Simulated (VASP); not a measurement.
# GaN: density of states

GaN (space group P6₃mc, No. 186), a = 3.189 Å and c = 5.194 Å. Calculated in VASP with the r²SCAN functional (10 × 10 × 6 k-points). The cell was relaxed with r²SCAN. Zero is the top of the valence band.

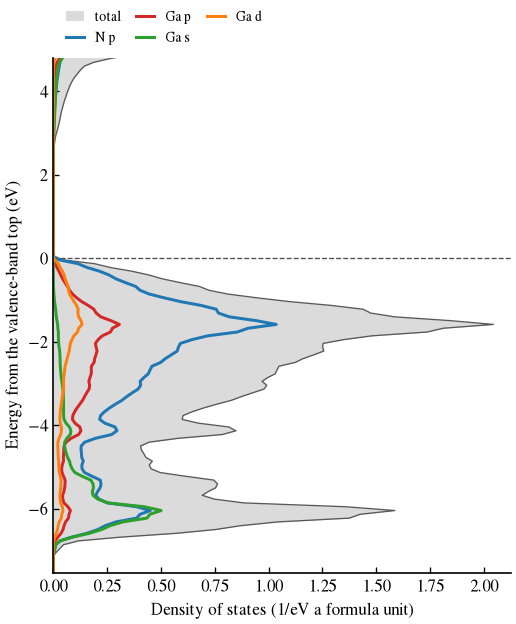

On the mesh of the run the filled and the empty states are 2.30 eV apart. The filled states reach without a break from zero down to about −7.0 eV and hold 6 electrons a formula unit; taken together they are mainly N p (about 40 %). The run's other 12 electrons a formula unit lie deeper. r²SCAN as a rule gives too small a gap, so the measured one is probably larger. Just above the gap the states are so sparse that the curve seems empty up to about 3.0 eV. The curves by orbital and the shares of the total count only what lies inside spheres round the atoms; the rest lies between them.

Cost of the run (VASP, SCF and DOS, r2SCAN, GaN, 4 atoms, k-mesh 10×10×6, cutoff 520 eV): 47 s of wall time on 4 MPI ranks of Intel Xeon 6975P-C (Granite Rapids), shared host.
